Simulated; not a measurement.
# Bi_Ca (+1) in a 54-atom cell of CaO (Fm-3m), part 2 of 2

Aim: the structure, spin and electronic states of Bi_Ca in CaO (Fm-3m) with charge +1. The model is a cell of 54 host atoms with 1 Ca taken out and 1 Bi put in.

Plane-wave PAW DFT, r2SCAN; relaxation and single points of a defect supercell at fixed charge in a uniform background.

So far: Starting point; Relaxing the atoms, r2SCAN.

## (3) Single point on the relaxed structure

Level of this step: plane-wave PAW DFT, r2SCAN; single point of a charged defect supercell on the structure relaxed with r2SCAN; PAW set soft_1.

Defect states can disperse in a cell of this size, so the energy is taken again at a 2×2×2 shifted mesh, on the relaxed structure. This run also reports how far each state near the gap is spread.

The sampling is now a 2×2×2 shifted mesh.

qp1.point/input.yaml reads:

```yaml
crystal:
  checkpoint: "../qp1.relax.run"
  host: checkpoint
total_charge: 1
basis:
  ecutwfc: 500
  xc_grid: 2
hamiltonian:
  xc: r2scan
  pseudopotentials: { kind: paw, paw: { folder: soft_1 } }
kpoints:
  mp_grid: { grid: [2, 2, 2], shift: [0.5, 0.5, 0.5] }
scf:
  occupations: { method: fermi_dirac, width: 0.01 }
  max_iter: 100
output:
  forces: true
  eigenvalues: true
  charged_corrections:
    epsilon: 3.85
    static_epsilon: 16.67
    defect_position: [0.666667, 0.666667, 0.333333]
  eigenstates: { localisation: true }
  populations: true
  band_densities: [{ bands: [v1, v1] }, { bands: [c1, c1] }]
  write_density: true
  write_potential: true
  volumetric_format: npy
checkpoint:
  read: "../qp1.relax.run"
  write: "../qp1.point.run"
  compress: false
  write_wavefunctions: false
  write_every: 100000
```

The run is started by

```console
$ dft run input.yaml --threads 4 --pin off --max-ram 7536MiB --backend cpu --events-out ev --progress --plain --runs-dir out
```

Numbers of over 12 decimals in the logs are rounded to 6 here.

The program printed:

```text
[...]
crystal.checkpoint: the structure is that of <dir>, a `relax` run, at its step 5: its result, under r2scan at a charge of 1 e; 54 atoms read, 0 with a starting moment; crystal.structure_sha256 for this input is
[...]
Crystal: 54 atoms, lattice volume = 744.345 Å³
Basis set: ecut = 500 eV, 18883 PW (Γ), exchange–correlation on 150×150×150 points (8 copies of the dense FFT grid, shifted against one another)
Bands: 272, of which v1, the nominal top of the filled ones, is band 218 counted from 1 (217 counted from 0)
Symmetry: 1 space group operations
[...]
k-points: 4 of 8 (time reversal used)
[...]
Stability of the state it starts from, as read at its close in the unpolarized treatment: not read negative (Ritz values of 1 − χ₀K, real part plus size of imaginary part, from 1.0 to 1.1, by its mixing steps under no symmetry)
[...]
SCF iter   6: F=-75237.269857 eV  HF=-75237.269857 eV  |F-HF|=3.29e-9  |Δ(HF+E_count)|=   9.19e-8  Δρ=1.78e-6  dr2=1.36e-8  dr2_τ=2.52e-9  ethr=2.29e-11  ⟨swp⟩=20.8  Hψ=8712  notcnv=0
SCF 1 converged in 6 iterations: F = -75237.269857 eV  dr2 = 1.36e-8
[...]
SCF converged after 6 iterations
Free energy (F): -75237.269857 eV
[...]
Internal energy: -75237.269857 eV  (E = F + TS)
E sigma→0 (E₀):  -75237.269857 eV
Fermi energy:    10.229716 eV
[...]
--- Forces (eV/Å), atoms counted from 1 ---
  atom   1  Ca    -0.00776435    -0.00201567    -0.01292596
  atom   2  O     -0.00678267    -0.00724746     0.00080036
  [... 18 atoms left out ...]
  atom  21  Ca    -0.01136231     0.00806505    -0.00017906
  [... 6 atoms left out ...]
  atom  28  O     -0.01838254    -0.01693506    -0.03723448
  [... 3 atoms left out ...]
  atom  32  O     -0.01902296    -0.02877369    -0.01859595
  atom  33  Ca    -0.00305488     0.00695601     0.00698343
  atom  34  O      0.03952415     0.01956817     0.01915155
  [... 4 atoms left out ...]
  atom  39  Ca    -0.01233126     0.00150285    -0.00465635
  [... 4 atoms left out ...]
  atom  44  O     -0.03218885    -0.01757866    -0.01602018
  [... 1 atom left out ...]
  atom  46  O      0.01728045     0.04333458     0.01792884
  [... 3 atoms left out ...]
  atom  50  O      0.01998406     0.01883400     0.03512757
  atom  51  Bi    -0.00593750    -0.00809982     0.00056684
  [... 3 atoms left out ...]
  max |Σ_I F_I| component: 4.80e-2 eV/Å
--- Charged-cell corrections in eV (Makov–Payne, q = +1.000 e, ε = 3.850 of the electrons, 16.670 with the ions) ---
[...]
E_corr1          = +0.595995  (monopole, q²α_M/2εL)
  F Makov-Payne    = n/a  (the rows are of the electrons' constant alone; dft place-levels tells what screens the charge)
[...]
--- Band table (eV) ---
[...]
[... further k-points left out ...]
--- Löwdin populations: 54 sites ---
  site symbol       q [e]
     0     Ca      8.3308
     1      O      7.3646
  [... 18 atoms left out ...]
    20     Ca      8.3312
  [... 6 atoms left out ...]
    27      O      7.2327
  [... 3 atoms left out ...]
    31      O      7.2337
    32     Ca      8.3313
    33      O      7.2324
  [... 4 atoms left out ...]
    38     Ca      8.3313
  [... 4 atoms left out ...]
    43      O      7.2332
  [... 1 atom left out ...]
    45      O      7.2319
  [... 3 atoms left out ...]
    49      O      7.2329
    50     Bi     13.7363
  [... 3 atoms left out ...]
  spilling = 0.017379 (of n_electrons = 436.000000)
--- Band densities, each state counted as filled ---
  window                                       electrons  max residual (eV)  cut levels
  bands: [v1, v1]                               2.000000             1.8e-9           0
  bands: [c1, c1]                               2.000000             1.1e-4           0
```

Elapsed: 1.9 min, on 4 threads of Arm Neoverse V1, shared host; peak memory 4.8 GiB; 7.2 min of CPU time.

Under r2SCAN at a 2×2×2 shifted mesh the largest force component on this structure is 0.04 eV/Å.

From eigenstates.tsv, first k-point; energies on the run's zero. The participation number counts the atoms that a state is spread over, of 54; bands count from 0.

```csv
spin,band,energy (eV),occupation,participation,largest share on,share
both,212,7.312,2.00,20.3,O52,0.09
both,213,7.314,2.00,19.0,O8,0.08
both,214,7.420,2.00,23.9,O54,0.06
both,215,7.577,2.00,25.0,O26,0.06
both,216,7.578,2.00,25.0,O52,0.06
both,217,8.214,2.00,9.5,Bi51,0.15
both,218,12.399,0.00,46.8,Bi51,0.04
both,219,12.445,0.00,45.7,Ca1,0.03
both,220,12.445,0.00,45.7,Ca3,0.03
both,221,12.712,0.00,18.5,Bi51,0.18
both,222,12.802,0.00,14.2,Bi51,0.21
```

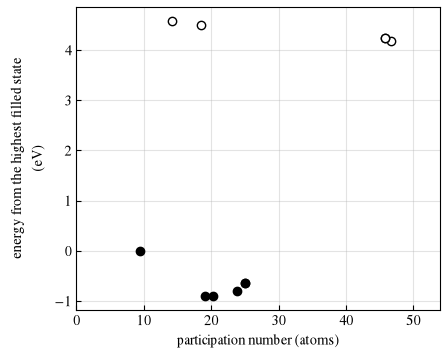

States next to the filling edge at the first k-point: energy against spread. Filled marks are occupied, open marks empty.

Under r2SCAN at the first k-point of a 2×2×2 shifted mesh, the highest filled state is spread over 9 of 54 atoms, and the lowest empty one, 4.19 eV above it, is spread over 47 of 54 atoms.

Löwdin populations of the atoms near the centre, and their excess over far atoms of the same element, which can also hold differences between inequivalent host sites (the log counts sites from 0):

| atom | distance from the centre (Å) | electrons | excess |
| --- | --- | --- | --- |
| Bi51 | 0.01 | 13.736 | - |
| O34 | 2.40 | 7.232 | -0.132 |
| O32 | 2.40 | 7.234 | -0.131 |
| O28 | 2.40 | 7.233 | -0.132 |
| O50 | 2.40 | 7.233 | -0.132 |
| O46 | 2.40 | 7.232 | -0.133 |
| O44 | 2.41 | 7.233 | -0.132 |
| Ca21 | 3.42 | 8.331 | -0.002 |

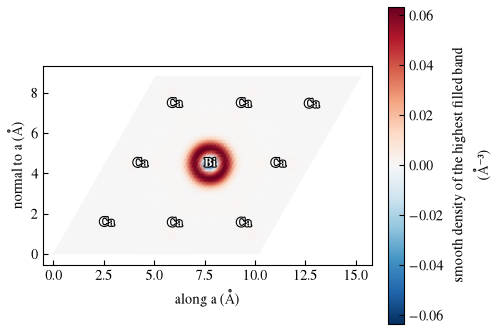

Smooth density of the highest filled band in the ac plane at fractional y = 0.667, through the centre, with atoms of Ca and Bi within 0.45 Å of it.

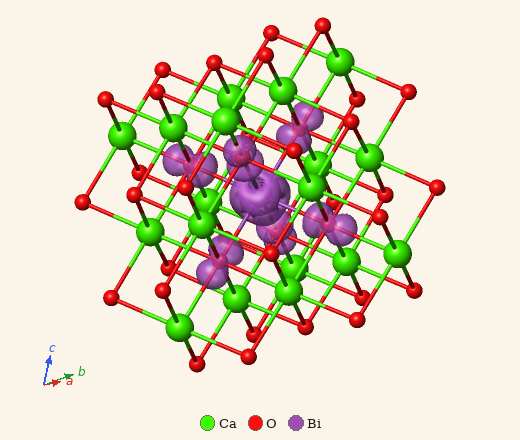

Surfaces of smooth density of the highest filled band = ±0.055 Å⁻³, which hold about 50 % of the integral of its size. The two colours are the two signs. Atoms within 5.5 Å of the centre are drawn.

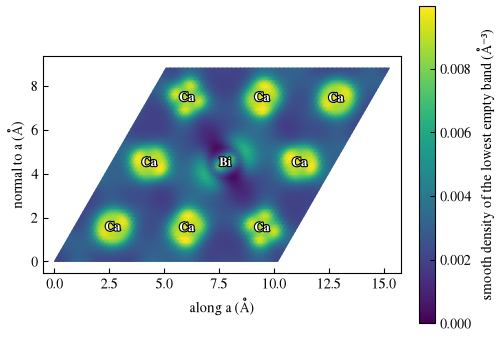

Smooth density of the lowest empty band in the ac plane at fractional y = 0.667, through the centre, with atoms of Ca and Bi within 0.45 Å of it.

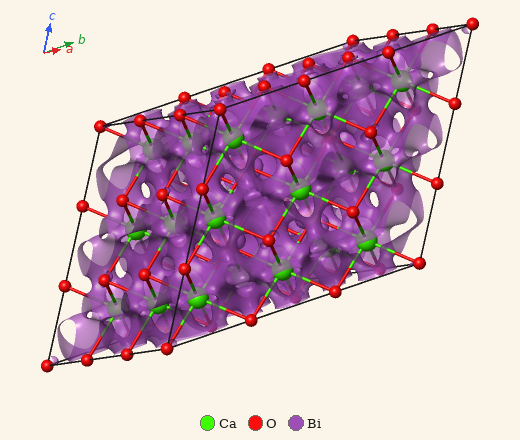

Surface of smooth density of the lowest empty band = 0.0026 Å⁻³, which holds about 70 % of the integral of its size. Bonds to atoms that aren't drawn are left out.

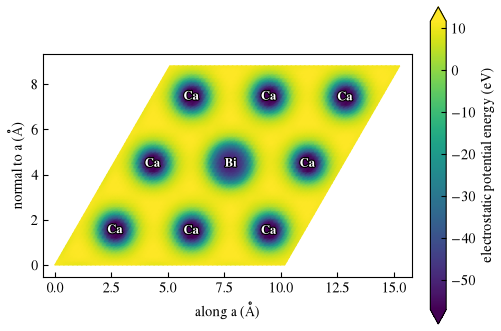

Electrostatic potential energy in the ac plane at fractional y = 0.667, through the centre, with atoms of Ca and Bi within 0.45 Å of it. With pseudopotentials it is smooth inside the atoms' cores, unlike the true potential.

From the caveats of place-levels on the r2SCAN run of this state at a 2×2×2 shifted mesh, each cut to its opening words:

- charge +1: it parts from the run at its places by a charge that spreads by about 3.8 Å along one vector (1.4 Å or more is wide), by its potential at epsilon 3.85, taken [...]
- charge +1: its alignment with the host at atomic sites is doubtful: the cell is too small to show whether the defect's potential has decayed: take a larger one

## (4) Outcome

- charge: +1
- total moment: none, the run has no spin polarisation
- energy gained in the first finished relaxation of this state as set up: 0.77 eV, from the randomly displaced start
- largest displacement from the ideal sites: 0.04 Å
- neighbours of Bi51: O 2.40, O 2.40, O 2.40, O 2.40, O 2.40, O 2.41 Å
- move of Bi51 off its site: 0.00 Å
- highest filled state at the first k-point: spread over 9 of 54 atoms
- lowest empty state at the first k-point: 4.19 eV above it, spread over 47 of 54 atoms

At charge +1 the cell relaxes by 0.77 eV from its start (a figure that depends in part on that start) in its first finished relaxation; after the last one (r2SCAN) atoms stand up to 0.04 Å from the ideal sites; at the first k-point the highest filled state is spread over 9 of 54 atoms and the lowest empty one lies 4.19 eV above it. place-levels (r2SCAN) holds charge +1 at 0 μB, and puts (+1/0) at 4.01 eV above the valence top, with a gap of 4.20 eV. The energy fell by 0.770 eV from the randomly displaced start; against the sites as typed, Ca47 ends farthest off, by 0.04 Å, once the mean shift is taken out. Against a neutral run at the same places, place-levels reads the difference in charge as wide (3.84 Å where it is widest against the cell, wide from 1.44 Å); the carrier so read can be that of either run. What this leaves open: r2SCAN makes the gap too small and tends to spread out bound carriers; spin–orbit coupling, which can matter with heavy atoms, is left out.

[Logs are printed without paths, hosts, clocks, repeated set-up lines and the standing remarks that a program may print on its own settings, such as how far it seeks lower states.]

[Hosts, paths, dates, database ids (printed as entryN), source tags and the programs' standing remarks are cut or masked in the printed files.]

[A defect's name tells the site on which it was built; relaxed atoms can leave that site.]

[For some hosts the program warned that the k-mesh of the response run may be too coarse for force constants and the static dielectric constant; such warnings are not shown here.]
